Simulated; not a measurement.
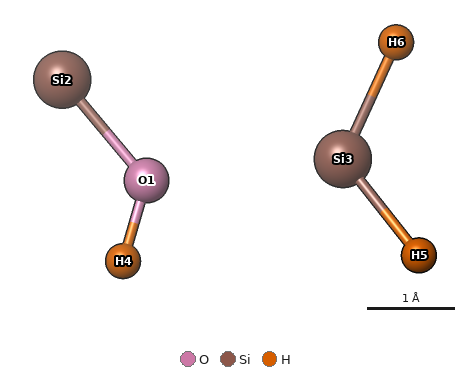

Figure 1. The starting structure (ball-and-stick view, seen on its broad side; atoms are numbered from 1 in the order of the input). Bond lengths as drawn: H–O 0.97 Å, H–Si 1.48 Å and O–Si 1.52 Å.

# Si$_{2}$H$_{3}$O: geometry relaxation (part 1 of 2)

System: Si$_{2}$H$_{3}$O, multiplicity 2.
Method: UKS PBE-D4/def2-SVP.

Figures and captions count atoms from 1; the log counts them from 0 in places.

## Log
```
Functional definition: PBE
  name "PBE"
  cite "Perdew, Burke & Ernzerhof, Phys. Rev. Lett. 77, 3865 (1996) doi:10.1103/PhysRevLett.77.3865"
  parent pbe
  parameter kappa = 0.804
  parameter beta = 0.06672455060314922
  exchange = pbe_x(kappa = kappa, mu = beta*pi^2/3)
  correlation = pbe_c(beta = beta)
709 factors; their error is unknown
mean field evaluation 1: about -17818.0175 eV, gradient 4.1e1 eV
mean field evaluation 2: about -17735.0349 eV, gradient 1.1e2 eV
mean field evaluation 4: about -17805.2272 eV, gradient 3.7e1 eV
mean field evaluation 8: about -17826.0531 eV, gradient 1.3e1 eV
mean field evaluation 16: about -17828.8026 eV, gradient 1.1e-1 eV
mean field evaluation 32: about -17828.6895 eV, gradient 3.7e-1 eV
mean field evaluation 64: about -17828.4644 eV, gradient 2.6e0 eV
mean field evaluation 96: about -17827.3169 eV, gradient 4.2e0 eV
mean field -17828.80313537 eV, -655.1964304280 hartree, gradient 2.3e-5 eV, S^2 1.664629; 8 other end points of the search recorded, 0 dependent functions left out
the calculation of the forces begins
reference -17828.80316915 eV, -655.1964316695 hartree; 20, 19 occupied and 45, 46 virtual orbitals, 709 factors
relax step   1: F+E_penalty+E_count = -17828.93759396 eV  Δ(F+E_penalty+E_count) = +0.000e0 eV  max|allowed force component| = 6.145e0 eV/Å  Δτ_max = 0.0000 Å  (343 SCF iters, accepted)
these checks for a lower state are left out or cut short: starts, cluster_reference, orbital_swaps, neighbouring_geometries, increment
709 factors; their error is unknown
mean field evaluation 128: about -17829.5680 eV, gradient 2.6e-1 eV
mean field -17829.50885083 eV, -655.2223649927 hartree, gradient 1.1e-5 eV, S^2 1.637595; 1 other end points of the search recorded, 0 dependent functions left out
[... from here on the field's lines of each further geometry are left out, up to the last ...]
relax step   2: F+E_penalty+E_count = -17829.63559784 eV  Δ(F+E_penalty+E_count) = -6.980e-1 eV  max|allowed force component| = 2.708e0 eV/Å  Δτ_max = 0.1998 Å  (88 SCF iters, accepted)
relax step   3: F+E_penalty+E_count = -17829.88916287 eV  Δ(F+E_penalty+E_count) = -2.536e-1 eV  max|allowed force component| = 1.115e0 eV/Å  Δτ_max = 0.1947 Å  (87 SCF iters, accepted)
relax step   4: F+E_penalty+E_count = -17830.03609231 eV  Δ(F+E_penalty+E_count) = -1.469e-1 eV  max|allowed force component| = 8.855e-1 eV/Å  Δτ_max = 0.1927 Å  (87 SCF iters, accepted)
relax step   5: F+E_penalty+E_count = -17830.22966196 eV  Δ(F+E_penalty+E_count) = -1.936e-1 eV  max|allowed force component| = 7.668e-1 eV/Å  Δτ_max = 0.0974 Å  (81 SCF iters, accepted)
relax step   6: F+E_penalty+E_count = -17830.46215066 eV  Δ(F+E_penalty+E_count) = -2.325e-1 eV  max|allowed force component| = 7.384e-1 eV/Å  Δτ_max = 0.1464 Å  (85 SCF iters, accepted)
relax step   7: F+E_penalty+E_count = -17830.58876972 eV  Δ(F+E_penalty+E_count) = -1.266e-1 eV  max|allowed force component| = 9.157e-1 eV/Å  Δτ_max = 0.1952 Å  (52 SCF iters, accepted)
relax step   8: F+E_penalty+E_count = -17830.66937963 eV  Δ(F+E_penalty+E_count) = -8.061e-2 eV  max|allowed force component| = 4.496e-1 eV/Å  Δτ_max = 0.2000 Å  (47 SCF iters, accepted)
relax step   9: F+E_penalty+E_count = -17830.78470775 eV  Δ(F+E_penalty+E_count) = -1.153e-1 eV  max|allowed force component| = 4.338e-1 eV/Å  Δτ_max = 0.1996 Å  (48 SCF iters, accepted)
relax step  10: F+E_penalty+E_count = -17830.91002853 eV  Δ(F+E_penalty+E_count) = -1.253e-1 eV  max|allowed force component| = 4.709e-1 eV/Å  Δτ_max = 0.1939 Å  (40 SCF iters, accepted)
relax step  11: F+E_penalty+E_count = -17831.07626461 eV  Δ(F+E_penalty+E_count) = -1.662e-1 eV  max|allowed force component| = 3.969e-1 eV/Å  Δτ_max = 0.1973 Å  (43 SCF iters, accepted)
relax step  12: F+E_penalty+E_count = -17831.23023264 eV  Δ(F+E_penalty+E_count) = -1.540e-1 eV  max|allowed force component| = 4.942e-1 eV/Å  Δτ_max = 0.1950 Å  (42 SCF iters, accepted)
relax step  13: F+E_penalty+E_count = -17831.37197178 eV  Δ(F+E_penalty+E_count) = -1.417e-1 eV  max|allowed force component| = 2.023e-1 eV/Å  Δτ_max = 0.1933 Å  (47 SCF iters, accepted)
relax step  14: F+E_penalty+E_count = -17831.39433923 eV  Δ(F+E_penalty+E_count) = -2.237e-2 eV  max|allowed force component| = 5.652e-1 eV/Å  Δτ_max = 0.1847 Å  (44 SCF iters, accepted)
relax step  15: F+E_penalty+E_count = -17831.47146404 eV  Δ(F+E_penalty+E_count) = -7.712e-2 eV  max|allowed force component| = 5.102e-1 eV/Å  Δτ_max = 0.2000 Å  (51 SCF iters, accepted)
relax step  16: F+E_penalty+E_count = -17831.59113835 eV  Δ(F+E_penalty+E_count) = -1.197e-1 eV  max|allowed force component| = 1.798e0 eV/Å  Δτ_max = 0.1954 Å  (48 SCF iters, accepted)
relax step  17: F+E_penalty+E_count = -17831.86037298 eV  Δ(F+E_penalty+E_count) = -2.692e-1 eV  max|allowed force component| = 1.960e0 eV/Å  Δτ_max = 0.1952 Å  (38 SCF iters, accepted)
relax step  18: F+E_penalty+E_count = -17832.15606280 eV  Δ(F+E_penalty+E_count) = -2.957e-1 eV  max|allowed force component| = 1.297e0 eV/Å  Δτ_max = 0.1956 Å  (36 SCF iters, accepted)
relax step  19: F+E_penalty+E_count = -17832.28948991 eV  Δ(F+E_penalty+E_count) = -1.334e-1 eV  max|allowed force component| = 5.948e-1 eV/Å  Δτ_max = 0.1565 Å  (32 SCF iters, accepted)
relax step  20: F+E_penalty+E_count = -17832.22495962 eV  Δ(F+E_penalty+E_count) = +6.453e-2 eV  max|allowed force component| = 6.678e-1 eV/Å  Δτ_max = 0.1720 Å  (36 SCF iters, rejected (line search))
relax step  21: F+E_penalty+E_count = -17832.31512478 eV  Δ(F+E_penalty+E_count) = -2.563e-2 eV  max|allowed force component| = 1.911e-1 eV/Å  Δτ_max = 0.0631 Å  (34 SCF iters, accepted)
relax step  22: F+E_penalty+E_count = -17832.31523586 eV  Δ(F+E_penalty+E_count) = -1.111e-4 eV  max|allowed force component| = 7.879e-2 eV/Å  Δτ_max = 0.0345 Å  (34 SCF iters, accepted)
relax step  23: F+E_penalty+E_count = -17832.31712379 eV  Δ(F+E_penalty+E_count) = -1.888e-3 eV  max|allowed force component| = 6.708e-2 eV/Å  Δτ_max = 0.0249 Å  (33 SCF iters, accepted)
the calculation of the forces begins
reference -17832.17234938 eV, -655.3202467591 hartree; 20, 19 occupied and 45, 46 virtual orbitals, 709 factors
relax step  24: F+E_penalty+E_count = -17832.31736583 eV  Δ(F+E_penalty+E_count) = -2.420e-4 eV  max|allowed force component| = 4.775e-3 eV/Å  Δτ_max = 0.0050 Å  (26 SCF iters, accepted)
709 factors; their error is unknown
mean field evaluation 384: about -17832.2389 eV, gradient 5.8e-2 eV
```

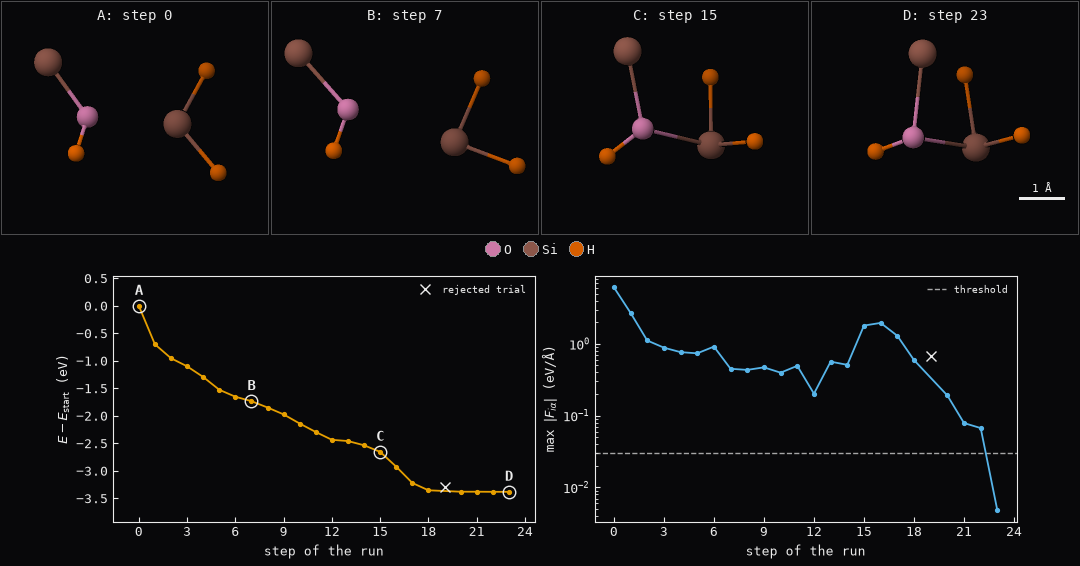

Figure 2. Frames of the relaxation (ball-and-stick view, seen at a tilt) above the curves, on which the letters mark them (the first geometry is step 0 here and step 1 in the log).

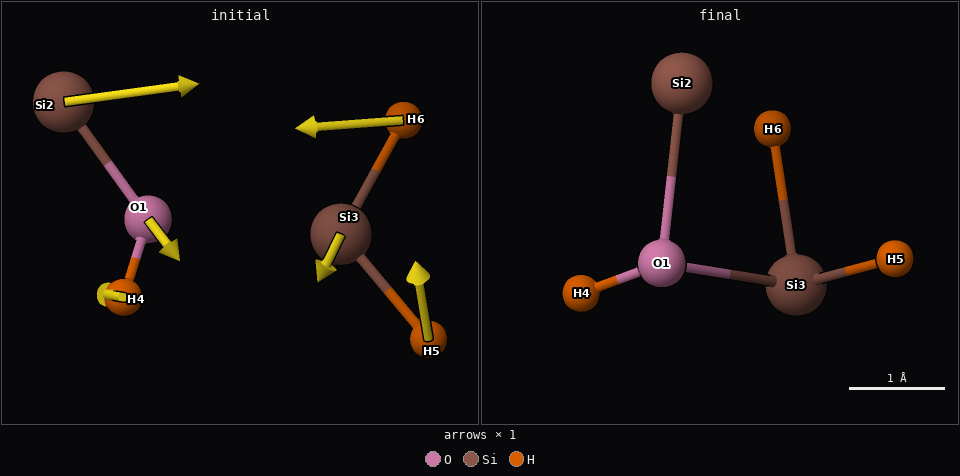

Figure 3. Before (left) and after (right) the relaxation, at one scale (ball-and-stick view, seen at a tilt). The yellow arrows give the displacements, at true length. The atom that moves furthest after the best rigid fit is Si2 (1.47 Å). By element the largest moves are Si 1.47 Å, H 1.18 Å, O 0.59 Å. Distances before and after: O1–Si2 1.524 → 1.912 Å, O1–Si3 2.274 → 1.898 Å, Si3–H6 1.479 → 1.684 Å, Si3–H5 1.482 → 1.538 Å. Among the angles that change: H5–Si3–H6 114.7° → 92.0°, Si2–O1–H4 124.1° → 113.2°. After 23 geometry steps the energy has fallen by 3.380 eV. The largest force component goes from 6.1 to 0.0048 eV/Å. The line search rejected the trial step at point 19 (counted from 0) and went back. (Atoms are counted from 1 in the order of the input.)

```
mean field -17832.17231842 eV, -655.3202456213 hartree, gradient 2.3e-5 eV, S^2 0.755397; 2 other end points of the search recorded, 0 dependent functions left out
the calculation of the forces begins
reference -17832.17234938 eV, -655.3202467591 hartree; 20, 19 occupied and 45, 46 virtual orbitals, 709 factors
Total energy: -17832.31739679 eV, -655.3255771532 hartree
Atom 0 at    -0.283263    -0.747980    -0.540147 Å, force     0.001534     0.001743     0.000303 eV/Å
Atom 1 at     0.396740    -0.998142     1.228953 Å, force     0.000570    -0.002194     0.004775 eV/Å
Atom 2 at    -0.168966     1.133192    -0.315020 Å, force    -0.002140    -0.000453    -0.002001 eV/Å
Atom 3 at    -1.212175    -1.037848    -0.640235 Å, force    -0.003460    -0.000320    -0.001681 eV/Å
Atom 4 at     1.349890     1.090951    -0.551707 Å, force     0.002766     0.002896    -0.001480 eV/Å
Atom 5 at     0.012585     0.714722     1.305845 Å, force     0.000729    -0.001671     0.000084 eV/Å
Dipole moment:    -0.279118    -0.130513    -0.116980 e Å
```

## Trajectory as extended XYZ (Å, eV, eV/Å), 24 frames, from step=1 to step=24
```
6
Properties=species:S:1:pos:R:3:forces:R:3 step=1 energy=-17828.93759
O    -0.3629   -1.0955   -0.0383    0.3613   3.0601  -5.3496
Si   -0.5350   -1.9819    1.1889   -0.8640  -4.6054   6.1446
Si    0.2057    1.1028    0.0814    0.2346   0.6143  -0.3075
H    -0.5396   -1.3842   -0.9473    0.0025   0.0428  -0.5892
H     0.6205    1.8290   -1.1424    0.1256   0.5426  -0.4694
H     0.7060    1.6847    1.3455    0.1400   0.3456   0.5711
6
Properties=species:S:1:pos:R:3:forces:R:3 step=2 energy=-17829.63560
O    -0.4626   -1.1639   -0.0024    0.0058   1.3968  -2.7084
Si   -0.5702   -2.1744    1.2293   -0.2822  -2.2803   2.6309
Si    0.2812    1.1783    0.0384    0.1331   0.2745  -0.2504
H    -0.5256   -1.4353   -0.9471    0.0387   0.1930   0.2772
H     0.6526    1.9800   -1.1817    0.0721   0.3070  -0.1086
H     0.7195    1.7701    1.3511    0.0325   0.1089   0.1592
6
Properties=species:S:1:pos:R:3:forces:R:3 step=3 energy=-17829.88916
O    -0.5513   -1.2073    0.0552    0.0466   0.1138  -1.1148
Si   -0.5820   -2.3668    1.2562   -0.0652  -0.5310   0.4523
Si    0.3273    1.2382   -0.0269    0.0513   0.1671  -0.0838
H    -0.5110   -1.4203   -0.9155   -0.0595   0.1381   0.7982
H     0.7060    2.1047   -1.2148    0.0510   0.1564   0.0503
H     0.7058    1.8064    1.3334   -0.0243  -0.0443  -0.1022
6
Properties=species:S:1:pos:R:3:forces:R:3 step=4 energy=-17830.03609
O    -0.4540   -1.2742    0.1181   -0.1225  -0.8808  -0.4938
Si   -0.6589   -2.5065    1.2724   -0.0273   0.1235  -0.1688
Si    0.3386    1.3082   -0.1193   -0.7151  -0.4961  -0.5257
H    -0.5833   -1.4506   -0.8563    0.0767   0.1976   0.8855
H     0.7703    2.2863   -1.2093    0.4432   0.6060   0.3330
H     0.6822    1.7918    1.2820    0.3450   0.4499  -0.0302
6
Properties=species:S:1:pos:R:3:forces:R:3 step=5 energy=-17830.22966
O    -0.4409   -1.3196    0.1283    0.0300  -0.7668  -0.0362
Si   -0.6770   -2.5442    1.2762   -0.0366   0.0889  -0.1304
Si    0.2824    1.3021   -0.1564   -0.6253   0.0560  -0.4044
H    -0.5955   -1.4650   -0.8347   -0.0049   0.1183   0.3940
H     0.8167    2.3519   -1.1542    0.3874   0.3125   0.3489
H     0.7090    1.8298    1.2285    0.2494   0.1910  -0.1719
```

Time and hardware: the run behind this (6 atoms in its input) took 44 s (wall time) on 2 threads of Arm Neoverse V2. Launch command: `dft run in.yaml --threads 2 --pin off --events-out ev --progress --plain --max-ram 4352MiB`. The host was shared, and the program was a development build.
